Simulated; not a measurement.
# GeN₃H₇: single points with varied inputs

Aim: run GeN₃H₇ under a spread of inputs, and see what each costs and gives.

Program: an electronic-structure code, Gaussian basis. Level of theory: the settings change from run to run. These are calculated values, not measurements.

## Step 1: The relaxed structure

An earlier PBE0-D4 in a triple-zeta def2 set relaxation fixed the geometry.

SMILES `[NH2][GeH]([NH2])[NH2]`, 11 atoms, charge 0, spin multiplicity 1.

Atoms are counted from 1 here; the program's logs count them from 0.

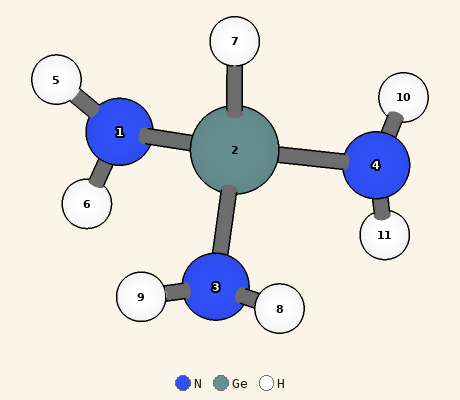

The structure; nitrogen blue, germanium teal, hydrogen white; atoms are numbered from 1 in the order of the file.

## Step 2: wB97/aug-cc-pVTZ

Set apart from the defaults: the search for lower states set to off.

The input, in.yaml:

```yaml
crystal:
  periodic: [false, false, false]
  atoms:
    - {symbol: N, position_ang: [-1.236700, 1.127024, -0.443468]}
    - {symbol: Ge, position_ang: [0.335069, 0.288417, -0.006942]}
    - {symbol: N, position_ang: [0.027823, -0.774183, 1.455785]}
    - {symbol: N, position_ang: [0.949407, -0.929395, -1.226098]}
    - {symbol: H, position_ang: [-1.311019, 2.093820, -0.164837]}
    - {symbol: H, position_ang: [-2.081600, 0.632479, -0.195917]}
    - {symbol: H, position_ang: [1.391307, 1.409513, 0.099408]}
    - {symbol: H, position_ang: [0.809482, -1.358179, 1.718987]}
    - {symbol: H, position_ang: [-0.320229, -0.294290, 2.273154]}
    - {symbol: H, position_ang: [1.178270, -0.539743, -2.129798]}
    - {symbol: H, position_ang: [0.323693, -1.712462, -1.359873]}
basis:
  gaussian: {orbitals: aug-cc-pVTZ}
hamiltonian: {xc: {name: wB97}}
scf: {lower_state_search: off}
output: {forces: true}
```

The run is started by

```console
$ dft run in.yaml --threads 4 --pin off --events-out ev --progress --plain --max-ram 10444MiB
```

What it wrote, shortened:

```text
Functional definition: wB97
  name "wB97"
  cite "Chai & Head-Gordon, J. Chem. Phys. 128, 084106 (2008) doi:10.1063/1.2834918"
  cite "Becke, J. Chem. Phys. 107, 8554 (1997) doi:10.1063/1.475007"
[...]
  # The coefficients of nought are those of the uniform gas.
[...]
      + integral(e_c_pw_opposite_spin*poly(b97_u_opposite, 1, cos1, cos2, cos3, cos4))
[...]
1498 factors; their error is unknown
729 factors; integrals over basis functions are off by at most 2.3e-5 eV
[...]
mean field -61110.13314101 eV, -2245.7559709961 hartree, gradient 3.8e-6 eV, S^2 0.000000; 0 other end points of the search recorded, 0 dependent functions left out
[...]
reference -61110.13312474 eV, -2245.7559703983 hartree; 30, 30 occupied and 328, 328 virtual orbitals, 1498 factors
Total energy: -61110.13312474 eV, -2245.7559703983 hartree
Atom 0 at    -1.236700     1.127024    -0.443468 Å, force     0.063903    -0.057753     0.087830 eV/Å
Atom 1 at     0.335069     0.288417    -0.006942 Å, force     0.098375     0.054570    -0.034233 eV/Å
Atom 2 at     0.027823    -0.774183     1.455785 Å, force     0.079047     0.129535    -0.028921 eV/Å
Atom 3 at     0.949407    -0.929395    -1.226098 Å, force    -0.113552     0.091340    -0.004225 eV/Å
Atom 4 at    -1.311019     2.093820    -0.164837 Å, force    -0.018540    -0.018274    -0.029043 eV/Å
Atom 5 at    -2.081600     0.632479    -0.195917 Å, force    -0.001266     0.032090    -0.029647 eV/Å
Atom 6 at     1.391307     1.409513     0.099408 Å, force    -0.120387    -0.132996     0.022917 eV/Å
Atom 7 at     0.809482    -1.358179     1.718987 Å, force    -0.041623    -0.008320     0.008064 eV/Å
Atom 8 at    -0.320229    -0.294290     2.273154 Å, force    -0.010182    -0.044641     0.006412 eV/Å
Atom 9 at     1.178270    -0.539743    -2.129798 Å, force     0.019565    -0.043359     0.009367 eV/Å
Atom 10 at     0.323693    -1.712462    -1.359873 Å, force     0.044660    -0.002193    -0.008522 eV/Å
Dipole moment:    -0.101337     0.149230     0.185620 e Å
Checks for a lower state left out: stability, starts, cluster_reference, orbital_swaps, neighbouring_geometries, increment
```

Run time: 8.5 s. Hardware: 4 threads of Arm Neoverse V2, shared host; peak memory 1 GiB.

Largest force 0.181 eV/Å, dipole 1.24 D.

## Step 3: MP2/def2-TZVP

Options: density fitting with cc-pVTZ-jkfit, a point charge of 1.00 e beside it, the search for lower states set to full.

Edit in.yaml of step 2 so:

```diff
@@ -15,5 +15,6 @@
 basis:
-  gaussian: {orbitals: aug-cc-pVTZ}
-hamiltonian: {xc: {name: wB97}}
-scf: {lower_state_search: off}
+  gaussian: {orbitals: def2-TZVP, fitting: {mean_field: cc-pVTZ-jkfit}, point_charges: [{charge: 1.00, position_ang: [6.239, 0.880, 0.172]}]}
+hamiltonian: {xc: {name: HF}}
+correlation: {method: mp2}
+scf: {lower_state_search: full}
 output: {forces: true}
```

The command is unchanged.

What it wrote, shortened:

```text
Functional definition: HF
  name "HF"
  cite "Fock, Z. Phys. 61, 126 (1930) doi:10.1007/BF01340294"
  parent pbe
[...]
654 factors; integrals over basis functions are off by at most 4.9e-1 eV
[...]
mean field -61032.83475845 eV, -2242.9153078318 hartree, gradient 2.0e-6 eV, S^2 0.000000; 0 other end points of the search recorded, 0 dependent functions left out
12 core orbitals not correlated: weight in the atoms' cores, before any rotation towards them, 1.000 or more for the frozen orbitals, at most 0.000 for the correlated occupied ones
reference -61032.83475845 eV, -2242.9153078318 hartree; 18, 18 occupied and 153, 153 virtual orbitals, 654 factors
second order -24.18386053 eV of doubles, -0.00000000 eV of singles
[...]
Total energy: -61057.01861898 eV, -2243.8040483140 hartree
Atom 0 at    -1.236700     1.127024    -0.443468 Å, force     0.405842    -0.081295     0.024025 eV/Å
Atom 1 at     0.335069     0.288417    -0.006942 Å, force    -0.561943    -0.004912     0.037638 eV/Å
Atom 2 at     0.027823    -0.774183     1.455785 Å, force     0.198017     0.141968    -0.217242 eV/Å
Atom 3 at     0.949407    -0.929395    -1.226098 Å, force     0.300852     0.118508     0.174692 eV/Å
Atom 4 at    -1.311019     2.093820    -0.164837 Å, force    -0.035064     0.109098     0.007503 eV/Å
Atom 5 at    -2.081600     0.632479    -0.195917 Å, force    -0.085326    -0.064900     0.011528 eV/Å
Atom 6 at     1.391307     1.409513     0.099408 Å, force     0.048069    -0.050845    -0.029180 eV/Å
Atom 7 at     0.809482    -1.358179     1.718987 Å, force     0.018527    -0.125886     0.052341 eV/Å
Atom 8 at    -0.320229    -0.294290     2.273154 Å, force    -0.097216     0.033895     0.096566 eV/Å
Atom 9 at     1.178270    -0.539743    -2.129798 Å, force    -0.076796     0.027364    -0.132171 eV/Å
Atom 10 at     0.323693    -1.712462    -1.359873 Å, force    -0.061643    -0.083300    -0.009471 eV/Å
Dipole moment:    -0.301649     0.111948     0.193109 e Å
```

It took 1.8 s on 4 threads of Arm Neoverse V2, shared host; peak memory 0.45 GiB.

Largest force 0.563 eV/Å, dipole 1.80 D.

## Step 4: B97/cc-pVTZ-DK

Set apart from the defaults: charge +1, multiplicity 2, finite nuclei, relativity set to scalar.

Edit in.yaml of step 3 so:

```diff
@@ -15,6 +15,6 @@
 basis:
-  gaussian: {orbitals: def2-TZVP, fitting: {mean_field: cc-pVTZ-jkfit}, point_charges: [{charge: 1.00, position_ang: [6.239, 0.880, 0.172]}]}
-hamiltonian: {xc: {name: HF}}
-correlation: {method: mp2}
-scf: {lower_state_search: full}
+  gaussian: {orbitals: cc-pVTZ-DK, nuclear_model: gaussian}
+total_charge: 1
+magnetization: {spin_polarized: true, initial_magnetization: 1}
+hamiltonian: {xc: {name: B97}, pseudopotentials: {relativity: scalar}}
 output: {forces: true}
```

Launched as before.

What it wrote, shortened:

```text
Functional definition: B97
  name "B97"
  cite "Becke, J. Chem. Phys. 107, 8554 (1997) doi:10.1063/1.475007"
[...]
      + integral(e_c_pw_opposite_spin*poly(b97_u_opposite, cos0, cos1, cos2))
1372 factors; their error is unknown
[...]
mean field -61687.57795069 eV, -2266.9766763456 hartree, gradient 4.3e-5 eV, S^2 0.758910; 5 other end points of the search recorded, 0 dependent functions left out
[...]
reference -61687.57797668 eV, -2266.9766773008 hartree; 30, 29 occupied and 201, 202 virtual orbitals, 1372 factors
Total energy: -61687.57797668 eV, -2266.9766773008 hartree
Relativity: scalar
Atom 0 at    -1.236700     1.127024    -0.443468 Å, force    -0.139179    -0.529541     0.633378 eV/Å
Atom 1 at     0.335069     0.288417    -0.006942 Å, force     0.850632     0.780219     0.713782 eV/Å
Atom 2 at     0.027823    -0.774183     1.455785 Å, force     0.406842     0.803581    -0.111656 eV/Å
Atom 3 at     0.949407    -0.929395    -1.226098 Å, force    -0.353432    -0.079691    -0.321608 eV/Å
Atom 4 at    -1.311019     2.093820    -0.164837 Å, force    -0.030353     0.470906    -0.418443 eV/Å
Atom 5 at    -2.081600     0.632479    -0.195917 Å, force    -0.396380    -0.122166    -0.249743 eV/Å
Atom 6 at     1.391307     1.409513     0.099408 Å, force    -0.248436    -0.222979     0.072214 eV/Å
Atom 7 at     0.809482    -1.358179     1.718987 Å, force    -0.078943    -0.647069    -0.054193 eV/Å
Atom 8 at    -0.320229    -0.294290     2.273154 Å, force    -0.277973    -0.032661     0.212114 eV/Å
Atom 9 at     1.178270    -0.539743    -2.129798 Å, force     0.314536    -0.002806    -0.332637 eV/Å
Atom 10 at     0.323693    -1.712462    -1.359873 Å, force    -0.047314    -0.417792    -0.143209 eV/Å
Dipole moment:    -0.216772     0.007268     0.096889 e Å
```

It took 22 s on 4 threads of Arm Neoverse V2, shared host; peak memory 0.93 GiB.

Largest force 1.357 eV/Å, ⟨S²⟩ 0.759.

## Step 5: RPBE/6-31G*

Set apart from the defaults: atoms shaken by 0.03 Å, a point charge of -1.00 e beside it, D3(BJ) dispersion, the search for lower states set to light.

The input, in.yaml:

```yaml
crystal:
  periodic: [false, false, false]
  atoms:
    - {symbol: N, position_ang: [-1.285582, 1.147353, -0.426850]}
    - {symbol: Ge, position_ang: [0.336510, 0.327380, 0.040635]}
    - {symbol: N, position_ang: [-0.009340, -0.764300, 1.489652]}
    - {symbol: N, position_ang: [0.963984, -0.928236, -1.242356]}
    - {symbol: H, position_ang: [-1.308890, 2.087076, -0.090671]}
    - {symbol: H, position_ang: [-2.079559, 0.640629, -0.187219]}
    - {symbol: H, position_ang: [1.377362, 1.398494, 0.087842]}
    - {symbol: H, position_ang: [0.805630, -1.399848, 1.752469]}
    - {symbol: H, position_ang: [-0.322636, -0.332852, 2.294348]}
    - {symbol: H, position_ang: [1.245831, -0.513419, -2.159886]}
    - {symbol: H, position_ang: [0.305361, -1.708635, -1.390037]}
basis:
  gaussian: {orbitals: "6-31G*", point_charges: [{charge: -1.00, position_ang: [5.408, -0.166, 0.204]}]}
hamiltonian: {xc: {name: RPBE}, dispersion: d3bj}
scf: {lower_state_search: light}
```

The command is unchanged.

What it wrote:

```text
Functional definition: RPBE
  name "RPBE"
  cite "Hammer, Hansen & Nørskov, Phys. Rev. B 59, 7413 (1999) doi:10.1103/PhysRevB.59.7413"
  cite "Perdew, Burke & Ernzerhof, Phys. Rev. Lett. 77, 3865 (1996) doi:10.1103/PhysRevLett.77.3865"
  parameter kappa = 0.804
  parameter beta = 0.06672455060314922
  exchange = rpbe_x(kappa = kappa, mu = beta*pi^2/3)
  correlation = pbe_c(beta = beta)
1219 factors; their error is unknown
mean field evaluation 1: about -61072.5048 eV, gradient 1.0e2 eV
mean field evaluation 2: about -61008.7087 eV, gradient 1.8e2 eV
mean field evaluation 4: about -61091.6489 eV, gradient 1.4e1 eV
mean field evaluation 8: about -61092.1090 eV, gradient 1.3e-1 eV
mean field evaluation 16: about -61092.0688 eV, gradient 9.5e-5 eV
mean field -61092.06877879 eV, -2245.0921179289 hartree, gradient 3.6e-5 eV, S^2 0.000000; 0 other end points of the search recorded, 0 dependent functions left out
reference -61092.06881497 eV, -2245.0921192586 hartree; 30, 30 occupied and 64, 64 virtual orbitals, 1219 factors
Total energy: -61093.22459916 eV, -2245.1345935443 hartree
```

It took 0.7 s on 4 threads of Arm Neoverse V2, shared host.

[end of part 1 of 2]
